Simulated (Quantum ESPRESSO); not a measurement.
# Collinear magnetic orders of EuO with Quantum ESPRESSO

Aim: find out which collinear order of EuO costs least.

Main program and level: Quantum ESPRESSO 7.5; PBE with U = 6 eV on Eu f (atomic projectors); plane waves with SSSP 1.3 efficiency PBE potentials, no spin-orbit coupling.

### 1. Starting point

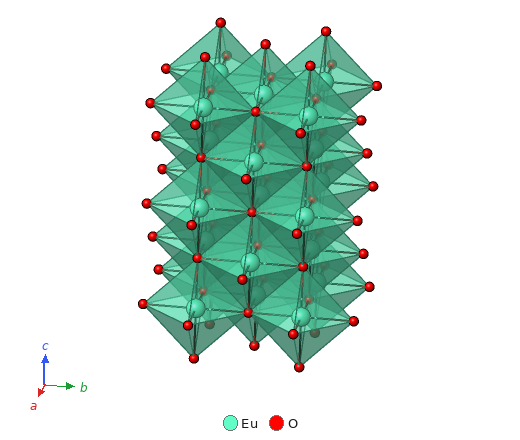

Start, viewed slightly off an axis; europium green, oxygen red. 1×1×2 cells are drawn. This picture shows the conventional cell, with its axes. Some periodic images of atoms are drawn too.

The cell comes from the Crystallography Open Database.

### 2. Run 1 (ferro +)

The signs are those of the starting moments on the seeded atoms, the atoms that are given a moment.

pw.in reads:

```
&CONTROL
  calculation = 'scf'
  prefix = 'pwscf'
  outdir = './tmp'
  pseudo_dir = './pseudo'
  disk_io = 'nowf'
/
&SYSTEM
  ibrav = 0
  celldm(1) = 8
  nat = 2
  ntyp = 2
  ecutwfc = 55
  ecutrho = 440
  nbnd = 22
  occupations = 'smearing'
  smearing = 'fd'
  degauss = 0.00367493
  nspin = 2
  starting_magnetization(1) = 0.4118
  starting_magnetization(2) = 0
/
&ELECTRONS
  conv_thr = 4d-09
  electron_maxstep = 150
  mixing_beta = 0.3
/
ATOMIC_SPECIES
Eu    151.9640 Eu.paw.z_17.atompaw.wentzcovitch.v1.2.upf
O      15.9990 O.pbe-n-kjpaw_psl.0.1.UPF
CELL_PARAMETERS alat
   0.0000000000000    0.6075351382789    0.6075351382789
   0.6075351382789    0.0000000000000    0.6075351382789
   0.6075351382789    0.6075351382789    0.0000000000000
ATOMIC_POSITIONS crystal
Eu      0.0000000000    0.0000000000    0.0000000000
O       0.5000000000    0.5000000000    0.5000000000
K_POINTS automatic
8 8 8 0 0 0
HUBBARD {atomic}
U Eu-4f 6.0000
```

Started as:

```sh
$ OMP_NUM_THREADS=1 mpirun -n 2 pw.x -nk 2 -in pw.in > pw.out
```

Log:

```text
Program PWSCF v.7.5 starts

     file Eu.paw.z_17.atompaw.wentzcovitch.v1.2.upf: wavefunction(s)  6S 0P 5D 0D 4F 0F renormalized
     file O.pbe-n-kjpaw_psl.0.1.UPF: wavefunction(s)  2P renormalized
     Message from routine setup:
     using ibrav=0 with symmetry is DISCOURAGED, use correct ibrav instead

     K-points division:     npool     =       2
     Subspace diagonalization in iterative solution of the eigenvalue problem:

     G-vector sticks info
     --------------------
     sticks:   dense  smooth     PW     G-vecs:    dense   smooth      PW
     Sum        1417     721    211                35749    12627    2109

     Using Slab Decomposition

     bravais-lattice index     =            0
     lattice parameter (alat)  =       8.0000  a.u.
     unit-cell volume          =     229.6224 (a.u.)^3
     number of atoms/cell      =            2
     number of atomic types    =            2
     number of electrons       =        23.00
     number of Kohn-Sham states=           22
     kinetic-energy cutoff     =      55.0000  Ry
     charge density cutoff     =     440.0000  Ry
     scf convergence threshold =      4.0E-09
     mixing beta               =       0.3000
     number of iterations used =            8  plain     mixing
     Exchange-correlation= SLA  PW   PBX  PBC
                           (   1   4   3   4   0   0   0)
     Hubbard projectors: atomic
     Hubbard parameters of DFT+U (Dudarev formulation) in eV:
     U(Eu-4f) =  6.0000

     Internal variables: lda_plus_u =T, lda_plus_u_kind = 0

     Internal variables: orbital_resolved =F, hub_pot_fix =F, apply_U = F

     celldm(1)=   8.000000  celldm(2)=   0.000000  celldm(3)=   0.000000
     celldm(4)=   0.000000  celldm(5)=   0.000000  celldm(6)=   0.000000

     crystal axes: (cart. coord. in units of alat)
               a(1) = (   0.000000   0.607535   0.607535 )
               a(2) = (   0.607535   0.000000   0.607535 )
               a(3) = (   0.607535   0.607535   0.000000 )

     reciprocal axes: (cart. coord. in units 2 pi/alat)
               b(1) = ( -0.822998  0.822998  0.822998 )
               b(2) = (  0.822998 -0.822998  0.822998 )
               b(3) = (  0.822998  0.822998 -0.822998 )

     PseudoPot. # 1 for Eu read from file:
     Eu.paw.z_17.atompaw.wentzcovitch.v1.2.upf
     Pseudo is Projector augmented-wave + core cor, Zval = 17.0
     Generated using ATOMPAW code
     Shape of augmentation charge: BESSEL
     Using radial grid of 1109 points,  8 beta functions with:
                l(1) =   0
                l(2) =   0
                l(3) =   1
                l(4) =   1
                l(5) =   2
                l(6) =   2
                l(7) =   3
                l(8) =   3
     Q(r) pseudized with 0 coefficients

     PseudoPot. # 2 for O  read from file:
     O.pbe-n-kjpaw_psl.0.1.UPF
     Pseudo is Projector augmented-wave + core cor, Zval =  6.0
     Generated using "atomic" code by A. Dal Corso  v.5.0.99 svn rev. 10869
     Shape of augmentation charge: BESSEL
     Using radial grid of 1095 points,  4 beta functions with:
                l(1) =   0
                l(2) =   0
                l(3) =   1
                l(4) =   1
     Q(r) pseudized with 0 coefficients

     atomic species   valence    mass     pseudopotential
     Eu               17.00   151.96400     Eu( 1.00)
     O                 6.00    15.99900     O ( 1.00)

     Starting magnetic structure
     atomic species   magnetization
     Eu              0.412
     O               0.000

     48 Sym. Ops., with inversion, found

   Cartesian axes

     site n.     atom                  positions (alat units)
         1        Eu     tau(   1) = (   0.0000000   0.0000000   0.0000000  )
         2        O      tau(   2) = (   0.6075351   0.6075351   0.6075351  )

     number of k points=    29  Fermi-Dirac smearing, width (Ry)=  0.0037
                       cart. coord. in units 2pi/alat
        k(    1) = (   0.0000000   0.0000000   0.0000000), wk =   0.0019531
        k(    2) = (   0.1028747   0.1028747  -0.1028747), wk =   0.0156250
        k(    3) = (   0.2057494   0.2057494  -0.2057494), wk =   0.0156250
        k(    4) = (   0.3086241   0.3086241  -0.3086241), wk =   0.0156250
        k(    5) = (  -0.4114988  -0.4114988   0.4114988), wk =   0.0078125
        [... 24 further k-points ...]

     Dense  grid:    35749 G-vectors     FFT dimensions: (  45,  45,  45)

     Smooth grid:    12627 G-vectors     FFT dimensions: (  36,  36,  36)

     Generating pointlists ...
     new r_m :   0.2506 (alat units)  2.0049 (a.u.) for type    1
     new r_m :   0.2506 (alat units)  2.0049 (a.u.) for type    2

     Initial potential from superposition of free atoms

     starting charge      22.9953, renormalised to      23.0000

     STARTING HUBBARD OCCUPATIONS:

     =================== HUBBARD OCCUPATIONS ===================
     ------------------------ ATOM    1 ------------------------
     Tr[ns(  1)] (up, down, total) =   6.00000  0.00000  6.00000
     Atomic magnetic moment for atom   1 =   6.00000
     [... lines left out ...]
     Number of occupied Hubbard levels =    6.0000

     Atomic wfc used for Hubbard projectors are NOT orthogonalized

     Starting wfcs are   36 randomized atomic wfcs
     Checking if some PAW data can be deallocated...

     Self-consistent Calculation

     iteration #  1     ecut=    55.00 Ry     beta= 0.30
     Davidson diagonalization with overlap
     ethr =  1.00E-02,  avg # of iterations =  6.2

     =================== HUBBARD OCCUPATIONS ===================
     ------------------------ ATOM    1 ------------------------
     Tr[ns(  1)] (up, down, total) =   6.99388  0.02070  7.01458
     Atomic magnetic moment for atom   1 =   6.97319
     [... lines left out ...]
     Number of occupied Hubbard levels =    7.0146

     total energy              =    -684.23119914 Ry
     estimated scf accuracy    <       0.79163573 Ry

     total magnetization       =     7.00 Bohr mag/cell
     absolute magnetization    =     7.22 Bohr mag/cell

     iteration #  2     ecut=    55.00 Ry     beta= 0.30
     Davidson diagonalization with overlap
     ethr =  3.44E-03,  avg # of iterations =  1.9

     total energy              =    -684.37149893 Ry
     estimated scf accuracy    <       0.12750555 Ry

     total magnetization       =     7.00 Bohr mag/cell
     absolute magnetization    =     7.30 Bohr mag/cell

     iteration #  3     ecut=    55.00 Ry     beta= 0.30
     Davidson diagonalization with overlap
     ethr =  5.54E-04,  avg # of iterations =  2.1

     total energy              =    -684.40949133 Ry
     estimated scf accuracy    <       0.03899579 Ry

     total magnetization       =     7.00 Bohr mag/cell
     absolute magnetization    =     7.26 Bohr mag/cell

     [... further iterations left out ...]

     iteration #  9     ecut=    55.00 Ry     beta= 0.30
     Davidson diagonalization with overlap
     ethr =  2.01E-08,  avg # of iterations =  2.7

     total energy              =    -684.42640325 Ry
     estimated scf accuracy    <       0.00000120 Ry

     total magnetization       =     7.00 Bohr mag/cell
     absolute magnetization    =     7.21 Bohr mag/cell

     iteration # 10     ecut=    55.00 Ry     beta= 0.30
     Davidson diagonalization with overlap
     ethr =  5.22E-09,  avg # of iterations =  2.0

     total energy              =    -684.42640352 Ry
     estimated scf accuracy    <       0.00000009 Ry

     total magnetization       =     7.00 Bohr mag/cell
     absolute magnetization    =     7.21 Bohr mag/cell

     iteration # 11     ecut=    55.00 Ry     beta= 0.30
     Davidson diagonalization with overlap
     ethr =  3.97E-10,  avg # of iterations =  2.2

     total energy              =    -684.42640353 Ry
     estimated scf accuracy    <       0.00000003 Ry

     total magnetization       =     7.00 Bohr mag/cell
     absolute magnetization    =     7.21 Bohr mag/cell

     iteration # 12     ecut=    55.00 Ry     beta= 0.30
     Davidson diagonalization with overlap
     ethr =  1.45E-10,  avg # of iterations =  2.1

     Magnetic moment per site  (integrated on atomic sphere of radius R)
     atom   1 (R=0.251)  charge= 13.8711  magn=  6.7271
     atom   2 (R=0.251)  charge=  6.4905  magn= -0.0896

     End of self-consistent calculation

     =================== HUBBARD OCCUPATIONS ===================
     ------------------------ ATOM    1 ------------------------
     Tr[ns(  1)] (up, down, total) =   6.90009  0.02230  6.92238
     Atomic magnetic moment for atom   1 =   6.87779
     [... lines left out ...]
     Number of occupied Hubbard levels =    6.9224

     [... lines left out ...]
     the Fermi energy is    13.2244 ev

!    total energy              =    -684.42640355 Ry
     total all-electron energy =      -793.273296 Ry
     estimated scf accuracy    <          4.1E-10 Ry
     smearing contrib. (-TS)   =      -0.00007065 Ry
     internal energy E=F+TS    =    -684.42633290 Ry

     The total energy is F=E-TS. E is the sum of the following terms:
     one-electron contribution =     -67.06573218 Ry
     hartree contribution      =      54.02969692 Ry
     xc contribution           =     -28.98286204 Ry
     ewald contribution        =    -176.16117722 Ry
     Hubbard energy            =       0.02658750 Ry
     one-center paw contrib.   =    -466.27284587 Ry

     total magnetization       =     7.00 Bohr mag/cell
     absolute magnetization    =     7.21 Bohr mag/cell

     convergence has been achieved in  12 iterations

=------------------------------------------------------------------------------=
   JOB DONE.
=------------------------------------------------------------------------------=
```

Run time: 29 s. Hardware: 2 MPI ranks of AMD EPYC 9R45, shared host; peak memory 0.31 GiB; 57 s of CPU time.

Spin moment in the atom's sphere by atom:

```tsv
atom	spin moment in the atom's sphere (μB)
Eu1	6.73
O2	-0.09
```

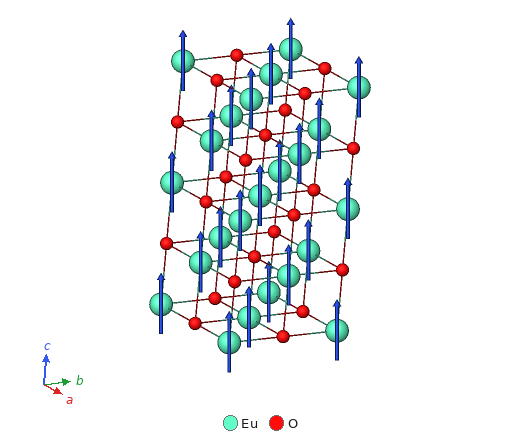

Spin moment in the atom's sphere as arrows, the longest 6.73 μB. Up and down stand for the sign. Arrows give size and sign along the axis of quantisation, drawn up and down the page. 1×1×2 conventional cells are drawn. Some periodic images of atoms are drawn too.

Numbers from this step:

| Item | Value |
| --- | --- |
| smearing term TS | 9.61e-4 eV |
| magnetization | 7 μB |
| absolute magnetization | 7.207 μB |
| final state | ferromagnetic |

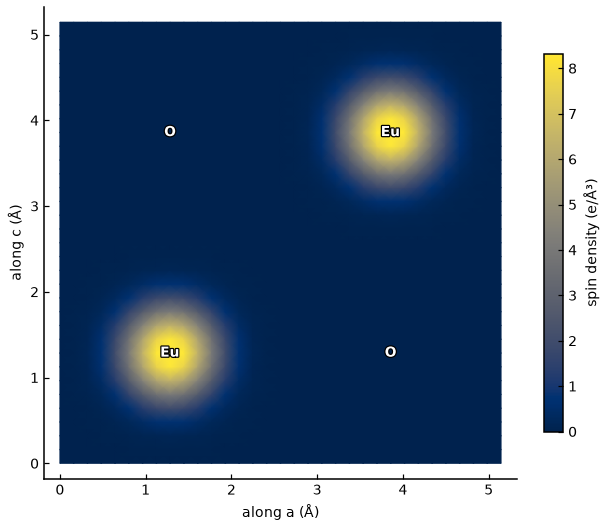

Spin density in the ac plane of the conventional cell at fractional y = 0.000, with atoms of Eu and O within 0.2 Å of it. The map starts off the cell's origin, so that atoms lie inside it.

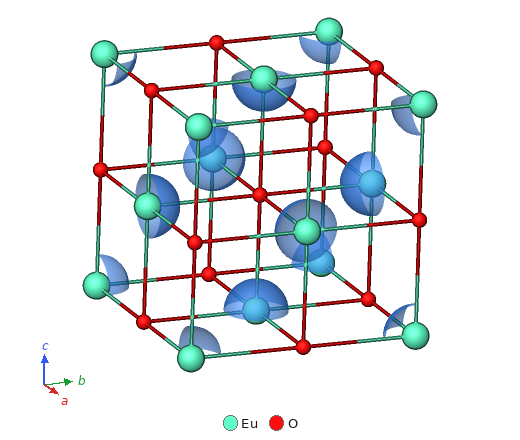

Surface of spin density = 1.6 e/Å³, which holds about 70 % of the integral of its size.

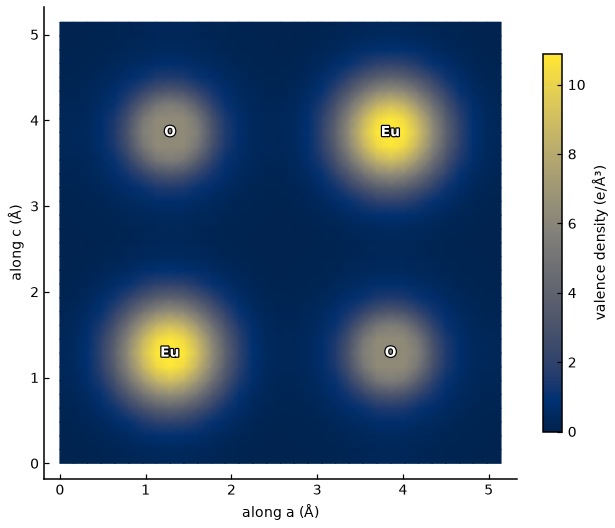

Valence density in the ac plane of the conventional cell at fractional y = 0.000, with atoms of Eu and O within 0.2 Å of it. It is the smooth field of the valence electrons, not physical close to the nuclei. The map starts off the cell's origin, so that atoms lie inside it.

(Continued in part 2 of 3.)

[Logs and program files are shortened in this print: banners, set-up blocks, solver, clock and traceback lines can be left out without a mark of their own.]

[Logs are printed without paths, hosts, clocks, repeated set-up lines and the standing remarks that a program may print on its own settings, such as how far it seeks lower states.]

[Hosts, paths, dates, database ids (printed as entryN), source tags and the programs' standing remarks are cut or masked in the printed files.]

[Where a cell is said to come from a database of computed structures, the database is the Materials Project.]
